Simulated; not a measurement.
Run report: BN, single-point calculation

BN (R3m, 2 atoms in the cell), computed with DFT, PBEsol, dispersion d3bj, plane waves, PAW, no spin polarisation.

The structure derives from a Materials Project entry. Figures and captions count atoms from 1; the log counts them from 0 in places.

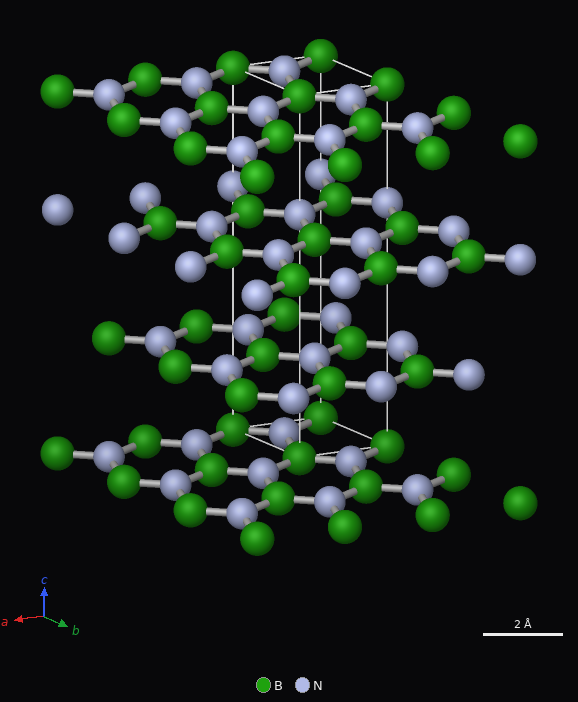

The structure (ball-and-stick view of the cell 3 times as large as that of the calculation, set on its symmetry axes, repeated 3 × 3 × 1, seen at an oblique angle).

Results in brief:

| quantity | value |
| --- | --- |
| outcome | converged |
| space group (tolerance 0.01 Å) | R3m (160) |
| electrons treated | 8 |
| free energy | −533.3454 eV |
| Fermi energy | 7.762 eV |
| gap on the k-point mesh | 4.57 eV |
| pressure | 61.70 GPa |
| largest force (length of the vector) | 0.631 eV/Å |
| hardware | 1 thread of an x86-64 CPU, shared host |
| wall time | 6.7 s |
| peak memory | 0.34 GiB |

Notes:

Settings chosen away from the usual ones: hamiltonian.dispersion set to d3bj; hamiltonian.xc set to pbesol (from pbe); basis.ecutrho_ratio set to 8.

Input:
```yaml
crystal:
  lattice:
    - [1.1697238, 0.6753403508, 3.4570553873]
    - [-1.1697238, 0.6753403508, 3.4570553873]
    - [0.0, -1.3506807017, 3.4570553873]
  atoms:
    - { symbol: B, position: [1.0026359775, 1.0026359775, 1.0026359775] }
    - { symbol: "N", position: [0.3297970225, 0.3297970225, 0.3297970225] }
basis:
  ecutwfc: 420
  ecutrho_ratio: 8
kpoints:
  mp_grid: { grid: [12, 12, 12] }
hamiltonian:
  xc: pbesol
  dispersion: d3bj
scf:
  occupations: { method: gaussian, width: 0.02 }
output:
  forces: true
  eigenvalues: true
  stress: true
```

Launch command:
```bash
dft run input.yaml --threads 1 --pin off --max-ram 1331MiB --backend cpu --events-out ev --progress --plain --runs-dir out
```

What the program printed:
```
basis.fft_grid_basis auto: the FFT boxes are laid along the combinations [[1, 0, -1], [0, 1, -1], [0, 0, 1]] of the cell's own vectors, 2.339, 2.339 and 3.712 Å long. The dense box has 24×24×36 points. Along the cell's own vectors, as sized, it would have 36×36×36, 2.25 times as many. Of the 6 symmetry operations that the crystal satisfies within crystal.symmetry.tolerance (time reversal apart; of a slab, those that keep its plane) the dense box along the cell's own vectors carries 6, and the one as laid loses 4 of those. basis.fft_grid_basis: typed keeps the cell's own vectors: state it where this run's energies or levels are differenced outside the engine with another run's, or held beside a run that keeps those vectors.
Engine: dft, x86_64-unknown-linux-gnu
Pseudopotentials: kind: paw
Pseudopotential: B, paw, valence charge 3, recommended cutoff 420 eV (normal), B.paw
Pseudopotential: N, paw, valence charge 5, recommended cutoff 420 eV (normal), N.paw
Functional definition: PBEsol
  exchange = pbesol_x
  correlation = pbesol_c
Crystal: 2 atoms, lattice volume = 16.386 Å³
Basis set: ecut = 420 eV, 299 PW (Γ), FFT grids on a1−a3, a2−a3, a3, exchange–correlation on 48×48×72 points (8 copies of the dense FFT grid, shifted against one another)
Bands: 8, of which v1, the nominal top of the filled ones, is band 4 counted from 1 (3 counted from 0)
Symmetry: 6 space group operations
Space group: R3m (ITA 160), of the structure as read, at distance tolerance 2.5e-5 Å
k-points: 189 of 1728 (time reversal used)
Non-local potential: B, projectors of the file, l = 0: 2, l = 1: 2, l = 2: 1
Non-local potential: N, projectors of the file, l = 0: 2, l = 1: 2, l = 2: 1
PAW form: soft (Blöchl's): semilocal exchange-correlation on the pseudo side does not see the compensation charge
PAW frozen core: B, regenerated for the run's functional, and the local potential with it (the file was generated under x = pbe(κ = 0.804, μ = 0.2195149727645171), c = pbe(β = 0.06672455060314922))
PAW frozen core: N, regenerated for the run's functional, and the local potential with it (the file was generated under x = pbe(κ = 0.804, μ = 0.2195149727645171), c = pbe(β = 0.06672455060314922))
PAW one-centre angular grid: B, 110 points (default); XC on 64 Gauss nodes
PAW one-centre angular grid: N, 110 points (default); XC on 64 Gauss nodes
Initial density: superposition of atomic densities (neutral atoms: chi_scale 0, normalization atom), corrected by the library's trained network
Initial wavefunctions: pseudopotential atomic-orbital guess
Functional: x = pbesol(κ = 0.804, μ = 0.12345679012345678), c = pbesol(β = 0.046)
SCF iter   1: F=—  HF=-533.349754 eV  |F-HF|=—  |Δ(HF+E_count)|=         —  Δρ=1.01e-2  dr2=1.47e-2  ethr=1.77e-3  ⟨swp⟩=5.0  Hψ=10416  notcnv=0
preconditioner: auto → none  [insulator: Δε(μ)=4.421 eV  Ē_g=20.144 eV  σ=0.020 eV  W_gap=1.00  n_scr=2 (ndim 8)  ℏωp=25.9 eV  f_vac=0.053  D(μ)=0.00/eV (n_scr^D=0)  ε∞_Penn≈2.7]
SCF iter   2: F=—  HF=-533.345494 eV  |F-HF|=—  |Δ(HF+E_count)|=   4.26e-3  Δρ=3.35e-3  dr2=9.06e-4  ethr=1.83e-4  ⟨swp⟩=2.9  Hψ=4263  notcnv=0
SCF iter   3: F=—  HF=-533.345343 eV  |F-HF|=—  |Δ(HF+E_count)|=   1.51e-4  Δρ=1.19e-3  dr2=8.63e-5  ethr=1.13e-5  ⟨swp⟩=2.4  Hψ=2924  notcnv=0
SCF iter   4: F=—  HF=-533.345382 eV  |F-HF|=—  |Δ(HF+E_count)|=   3.82e-5  Δρ=4.41e-4  dr2=1.08e-5  ethr=1.08e-6  ⟨swp⟩=2.0  Hψ=2097  notcnv=0
SCF iter   5: F=—  HF=-533.345390 eV  |F-HF|=—  |Δ(HF+E_count)|=   7.93e-6  Δρ=7.17e-5  dr2=2.93e-7  ethr=1.35e-7  ⟨swp⟩=2.4  Hψ=2326  notcnv=0
SCF iter   6: F=-533.345390 eV  HF=-533.345390 eV  |F-HF|=3.43e-9  |Δ(HF+E_count)|=   2.56e-7  Δρ=6.43e-6  dr2=2.55e-9  ethr=1.25e-9  ⟨swp⟩=5.3  Hψ=7629  notcnv=0
SCF 1 converged in 6 iterations: F = -533.345390 eV  dr2 = 2.55e-9
  greatest PAW one-centre occupation: 0.823 electrons in one spin orbital (limit 2), on the N atom at site 1 (counted from 0), in its partial waves of l = 0
SCF converged after 6 iterations
Free energy (F): -533.345390 eV
Harris-Foulkes:  -533.345390 eV  (|F-HF|=3.43e-9)
Internal energy: -533.345390 eV  (E = F + TS)
E sigma→0 (E₀):  -533.345390 eV
Fermi energy:    7.761694 eV
--- Per-component energies (eV) ---
  E_band       = -16.978359
  E_kinetic    = 193.717464
  E_local      = -393.603418  (includes V_loc(G=0)·N_el)
  E_nonlocal   = 60.815143
  E_hartree    = 131.784394
  E_xc         = -93.786801
  E_vxc        = -116.956120  (∫ρ·V_xc dr)
  E_paw        = -200.316520  (= ΣΔE_a)
  E_vpaw       = -24.520553  (= ΣTr[D̂ρ^β])
  E_aug_tail   = 0.000001  (compensation charges beyond the density's cutoff)
  E_ewald      = -231.785897
  E_disp       = -0.212565  (pairwise vdW)
  E_core_change = 0.042810  (= ΣΔE_core)
  E_smearing   = -0.000000  (= −TS)
  E_closure    = 0.000000  (closes the sum)
  Σ components = -533.345390   (vs F -533.345390, Δ=0.00e0)
--- Forces (eV/Å), atoms counted from 1 ---
  atom   1  B      0.00000000     0.00000000    -0.63090265
  atom   2  N      0.00000000    -0.00000000     0.63084409
  max |Σ_I F_I| component: 5.86e-5 eV/Å
--- Stress (GPa, compression-positive) ---
       93.849997       0.000000      -0.000000
        0.000000      93.849997       0.000000
        0.000000       0.000000      -2.607573
  P = ⅓ Tr σ = 61.6975 GPa (616.975 kbar)
--- Band table (eV; the first three rows and the last of 189) ---
  k-point 0: bands = ["-13.4758", "-0.0703", "4.5275", "4.5275", "10.0447", "18.8770", "18.8770", "20.9687"]
  k-point 1: bands = ["-13.3181", "0.1175", "3.9042", "4.2053", "10.3307", "18.8144", "19.5952", "20.3984"]
  k-point 2: bands = ["-12.8523", "0.6708", "2.3262", "3.4291", "11.1235", "18.5900", "18.9737", "21.5360"]
  k-point 188: bands = ["-13.2706", "-1.7169", "4.5168", "4.5168", "15.3361", "18.8428", "18.8428", "20.0946"]
```

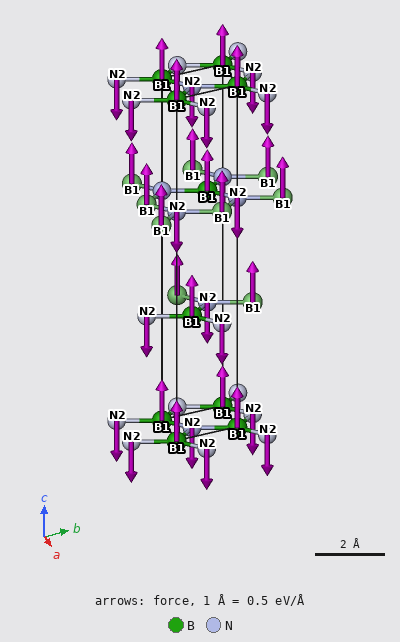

Forces on the atoms as pink arrows (ball-and-stick view of the cell 3 times as large as that of the calculation, set on its symmetry axes, seen slightly off an axis; neighbours outside the cell are drawn fainter; atoms are numbered from 1 in the order of the input). The largest act on B1 (0.63 eV/Å); N2 (0.63 eV/Å). The geometry is not a stationary point of this energy.
